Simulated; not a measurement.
# AlN (P6_3mc): V_Al, q = −2, part 2 of 2

Aim: the structure, spin and electronic states of V_Al in AlN (P6_3mc) with charge −2. The model is a cell of 72 host atoms with 1 Al taken out.

Plane-wave PAW DFT, r2SCAN; relaxation and single points of a defect supercell at fixed charge in a uniform background.

So far: Set-up; Geometry, r2SCAN.

## (3) Single point on the relaxed structure

Level of this step: plane-wave PAW DFT, r2SCAN; single point of a charged defect supercell on the structure relaxed with r2SCAN; PAW set soft_1.

Defect states can disperse in a cell of this size, so the energy is taken again at a 2×2×2 shifted mesh, on the relaxed structure. This run also reports how far each state near the gap is spread, and the spin density at the nuclei.

The sampling is now a 2×2×2 shifted mesh.

qm2_M1.point/input.yaml reads:

```yaml
crystal:
  checkpoint: "../qm2_M1.relax.run"
  host: checkpoint
total_charge: -2
basis:
  ecutwfc: 500
  xc_grid: 2
hamiltonian:
  xc: r2scan
  pseudopotentials: { kind: paw, paw: { folder: soft_1 } }
kpoints:
  mp_grid: { grid: [2, 2, 2], shift: [0.5, 0.5, 0.5] }
magnetization:
  spin_polarized: true
  initial_magnetization: 1
  spin_locking: { lock_magnetization: hard }
scf:
  occupations: { method: fermi_dirac, width: 0.01 }
  max_iter: 100
output:
  forces: true
  eigenvalues: true
  charged_corrections:
    epsilon: [4.49, 4.49, 4.72]
    static_epsilon: [8.15, 8.15, 9.65]
    defect_position: [0.444444, 0.555556, 0.499602]
  eigenstates: { localisation: true }
  populations: true
  efg: {}
checkpoint:
  read: "../qm2_M1.relax.run"
  write: "../qm2_M1.point.run"
  compress: false
  write_wavefunctions: false
  write_every: 100000
```

On the command line:

```
$ dft run input.yaml --threads 4 --pin off --max-ram 15073MiB --backend cpu --events-out ev --progress --plain --runs-dir out
```

Numbers of over 12 decimals in the logs are rounded to 6 here.

Log:

```text
[...]
crystal.checkpoint: the structure is that of <dir>, a `relax` run, at its step 8: its result, under r2scan at a charge of -2 e; 71 atoms read, 0 with a starting moment; crystal.structure_sha256 for this input is
[...]
Crystal: 71 atoms, lattice volume = 748.907 Å³
Basis set: ecut = 500 eV, 18913 PW (Γ), exchange–correlation on 144×144×150 points (8 copies of the dense FFT grid, shifted against one another)
Bands: 215, of which v1, the nominal top of the filled ones, is band 144 counted from 1 (143 counted from 0)
Symmetry: 1 space group operations
[...]
k-points: 4 of 8 (time reversal used)
[...]
Stability of the state it starts from, as read at its close in the collinear treatment: not read, because the mixer in use, unlike msr1, does not test its closes by its own steps (another_mixer); its run was given moments
Starting moments: Σ|m| = 1 μB on 71 of 71 sites; this step starts from the density that it was given
[...]
SCF iter  23: F=-32859.739735 eV  HF=-32859.739735 eV  |F-HF|=1.28e-8  |Δ(HF+E_count)|=   1.59e-9  Δρ=9.60e-7 (↑5.85e-7 ↓9.60e-7)  dr2=2.06e-8  dr2_τ=1.62e-10  dr2_m=1.02e-9  M=1.000 μB ∫|m|=1.135 μB  ethr=1.25e-11  ⟨swp⟩=3.0  Hψ=3182  notcnv=0
SCF 1 converged in 23 iterations: F = -32859.739735 eV  dr2 = 2.06e-8
[...]
this state was not tested for a lower state beside it, because the mixer in use, unlike msr1, does not test its closes by its own steps (another_mixer; see scf.mixing.algorithm and scf.lower_state_search)
SCF converged after 23 iterations
Magnetization: 1.0000 μB (144.0000 up, 143.0000 down)
Absolute magnetization: 1.1370 μB (∫|ρ↑−ρ↓|, with the PAW one-centre terms)
[...]
Per-site moments (μB) at R_I (Å): [(-1.7109441584876035e-5, 0.774543), (-0.000104637, 0.743059), (0.000348452, 0.775746), [... 68 left out ...]
Free energy (F): -32859.739735 eV
[...]
Internal energy: -32859.735590 eV  (E = F + TS)
E sigma→0 (E₀):  -32859.737662 eV
Entropy (-TS):   -0.004145 eV (-0.058 meV/atom)
Fermi energy:    8.103912 (↑ 9.969627, ↓ 8.103912) eV
[...]
--- Forces (eV/Å), atoms counted from 1 ---
  atom   1  Al     0.03226130    -0.01461969    -0.02053886
  atom   2  Al    -0.00581508     0.00360759    -0.01662338
  [... 6 atoms left out ...]
  atom   9  Al     0.01736825    -0.02073048    -0.01717461
  atom  10  Al    -0.05656739    -0.00511630    -0.04115536
  atom  11  N     -0.02162697    -0.02109830     0.00297686
  [... 1 atom left out ...]
  atom  13  Al    -0.01478353    -0.03482677    -0.02063162
  [... 20 atoms left out ...]
  atom  34  N      0.07209382    -0.03966120     0.02546367
  [... 1 atom left out ...]
  atom  36  Al     0.08114419    -0.04819225    -0.02787114
  [... 2 atoms left out ...]
  atom  39  N     -0.04914412     0.02736087     0.04997979
  atom  40  Al     0.02902257    -0.00584827    -0.01766346
  [... 1 atom left out ...]
  atom  42  N      0.00565918     0.02880557     0.00503452
  [... 1 atom left out ...]
  atom  44  Al     0.02183069     0.03172136    -0.01904434
  [... 27 atoms left out ...]
  max |Σ_I F_I| component: 8.90e-3 eV/Å
--- PAW observables at the nuclei: V_zz in 10²¹ V/m², potentials from the cell's mean, atoms counted from 1 ---
  [... 16 lines on atoms farther from the defect left out ...]
  atom   9  Al V_zz =    -2.218750   η = 0.2404   by run symmetry: allowed
            electrostatic potential = -1230.851165 V   contact ρ = 10108.295997 e/Å³   contact ρ_s (e/Å³): all electrons -0.032604, valence -0.031818
  atom  10  Al V_zz =    -2.605465   η = 0.1569   by run symmetry: allowed
[...]
atom  11  N  V_zz =    -0.691522   η = 0.6212   by run symmetry: allowed
[...]
atom  13  Al V_zz =    -2.726590   η = 0.4508   by run symmetry: allowed
[...]
atom  34  N  V_zz =    +6.668601   η = 0.0853   by run symmetry: allowed
[...]
atom  36  Al V_zz =    -2.759173   η = 0.2620   by run symmetry: allowed
[...]
atom  39  N  V_zz =    -1.027616   η = 0.1235   by run symmetry: allowed
[...]
atom  40  Al V_zz =    -2.221001   η = 0.2392   by run symmetry: allowed
[...]
atom  42  N  V_zz =    -0.687519   η = 0.5913   by run symmetry: allowed
[...]
atom  44  Al V_zz =    -2.729455   η = 0.4523   by run symmetry: allowed
[...]
F Makov-Payne    = n/a  (the rows are of the electrons' constant alone; dft place-levels tells what screens the charge)
[...]
--- Band table (eV; the first three rows and the last of 8) ---
[...]
[... further k-points left out ...]
--- Löwdin populations: 71 sites ---
  site symbol       q [e]    m [muB]
     0     Al      1.8819    -0.0001
     1     Al      1.8828    -0.0040
  [... 6 atoms left out ...]
     8     Al      1.8864    -0.0038
     9     Al      1.8844    -0.0049
    10      N      6.0600     0.1425
  [... 1 atom left out ...]
    12     Al      1.8753    -0.0009
  [... 20 atoms left out ...]
    33      N      5.8586     0.6163
  [... 1 atom left out ...]
    35     Al      1.8793    -0.0031
  [... 2 atoms left out ...]
    38      N      6.1014     0.0363
    39     Al      1.8863    -0.0038
  [... 1 atom left out ...]
    41      N      6.0608     0.1405
  [... 1 atom left out ...]
    43     Al      1.8753    -0.0009
  [... 27 atoms left out ...]
  spilling = 0.008753 (of n_electrons = 287.000000)
```

Wall time 3.8 min (4 threads of Arm Neoverse V2, shared host); peak memory 4.5 GiB; 15 min of CPU time.

The column dr2 measures how far the density is from self-consistency, as an energy; F and HF (Harris–Foulkes) agree once it is small.

Under r2SCAN at a 2×2×2 shifted mesh the largest force component on this structure is 0.08 eV/Å.

From eigenstates.tsv, first k-point; energies on the run's zero. The participation number counts the atoms that a state is spread over, of 71; bands count from 0.

```
spin  band  energy (eV)  occupation  participation  largest share on  share
down   137        6.324        1.00           26.7               N42   0.13
down   138        6.372        1.00           19.8               N42   0.13
down   139        6.432        1.00           21.0               N11   0.15
down   140        7.018        1.00            9.6               N39   0.21
down   141        7.586        1.00            5.3               N11   0.31
down   142        7.870        1.00            5.5               N39   0.35
down   143        8.193        0.00            3.6               N34   0.50
down   144       12.599        0.00           63.3              Al22   0.03
down   145       12.672        0.00           63.1              Al45   0.03
down   146       12.787        0.00           63.5               N62   0.02
down   147       12.842        0.00           60.5              Al22   0.03
  up   138        6.323        1.00           27.0               N11   0.12
  up   139        6.374        1.00           21.2               N42   0.16
  up   140        6.407        1.00           19.7               N11   0.16
  up   141        7.090        1.00            7.9               N42   0.21
  up   142        7.361        1.00            4.3               N11   0.35
  up   143        7.677        1.00            4.4               N39   0.44
  up   144       12.594        0.00           63.3              Al22   0.03
  up   145       12.666        0.00           63.1              Al45   0.03
  up   146       12.775        0.00           63.8               N62   0.03
  up   147       12.836        0.00           60.6              Al22   0.03
  up   148       12.926        0.00           60.0              Al53   0.03
```

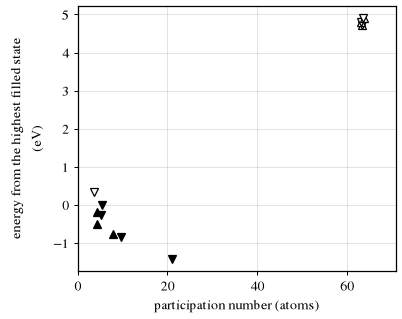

States next to the filling edge at the first k-point: energy against spread. Filled marks are occupied, open marks empty; triangles up and down are the spins.

Valence electrons by atom (Löwdin), nearest atoms first, with the excess over far atoms of the same element, which can also hold differences between inequivalent host sites (the log counts sites from 0):

```
atom  distance from the centre (Å)  electrons  excess
 N11                          2.07      6.060  -0.021
 N42                          2.07      6.061  -0.020
 N34                          2.10      5.859  -0.222
 N39                          2.16      6.101   0.020
Al13                          3.03      1.875  -0.004
 Al9                          3.03      1.886   0.007
Al44                          3.04      1.875  -0.004
Al40                          3.04      1.886   0.007
```

The largest moments in the atoms' spheres: N34 0.41, N11 0.09, N42 0.09, N58 0.04, N27 0.04, N39 0.02 μB.

Isotropic hyperfine couplings from the contact spin densities (Fermi contact term with core polarisation, no dipolar part), the largest:

```
atom  isotope  distance from the centre (Å)  contact spin density (e/Å³)  A (MHz)
 N34      14N                          2.10                        0.673     32.2
Al57     27Al                          3.10                       -0.150    -25.8
Al26     27Al                          3.09                       -0.149    -25.8
Al33     27Al                          3.07                       -0.122    -21.1
 N11      14N                          2.07                        0.150      7.2
 N42      14N                          2.07                        0.147      7.0
 Al2     27Al                          3.07                      -0.0331     -5.7
Al65     27Al                          3.08                      -0.0326     -5.6
 Al9     27Al                          3.03                      -0.0326     -5.6
Al10     27Al                          3.07                      -0.0324     -5.6
```

From the caveats of place-levels on the r2SCAN run of this state at a 2×2×2 shifted mesh, each cut to its opening words:

- charge −2 (1 μB): it parts from the run at its places by a charge that spreads by about 1.5 Å along one vector (1.4 Å or more is wide), by its potential at epsilon [4.49, 4.49, [...]
- charge −2 (1 μB): flagged: stability check not made

## (4) Outcome

- charge: −2
- total moment: 1.00 μB, locked in the input
- energy gained in the first finished relaxation of this state as set up: 3.12 eV, from the randomly displaced start
- largest displacement from the ideal sites: 0.26 Å
- atoms nearest to the centre: N 2.07, N 2.07, N 2.10, N 2.16, Al 3.03, Al 3.03, Al 3.04, Al 3.04, Al 3.06, Al 3.07, Al 3.07, Al 3.07, Al 3.07, Al 3.08 Å
- correction by place-levels, image charge and alignment (r2SCAN): 1.53 eV
- states at the filling edge: filled in part
- largest moment in an atom's sphere: 0.41 μB on N34

**Reading.** At charge −2 the cell relaxes by 3.12 eV from its start (a figure that depends in part on that start) in its first finished relaxation; after the last one (r2SCAN) atoms stand up to 0.26 Å from the ideal sites. place-levels (r2SCAN) holds charge −2 at 1 μB, and puts (−1/−2) at 2.04 eV and (−2/−3) at 2.65 eV above the valence top, with a gap of 4.88 eV. The energy fell by 3.116 eV from the randomly displaced start; against the sites as typed, N39 ends farthest off, by 0.26 Å, once the mean shift is taken out. Against a neutral run at the same places, place-levels reads the difference in charge as wide (1.53 Å where it is widest against the cell, wide from 1.40 Å); the carrier so read can be that of either run. Under r2SCAN at a 2×2×2 shifted mesh, some levels at the filling edge are filled in part, under a smearing of 0.01 eV. Keep in mind: r2SCAN makes the gap too small and tends to spread out bound carriers.

[Logs are printed without paths, hosts, clocks, repeated set-up lines and the standing remarks that a program may print on its own settings, such as how far it seeks lower states.]

[Hosts, paths, dates, database ids (printed as entryN), source tags and the programs' standing remarks are cut or masked in the printed files.]

[A defect's name tells the site on which it was built; relaxed atoms can leave that site.]

[For some hosts the program warned that the k-mesh of the response run may be too coarse for force constants and the static dielectric constant; such warnings are not shown here.]
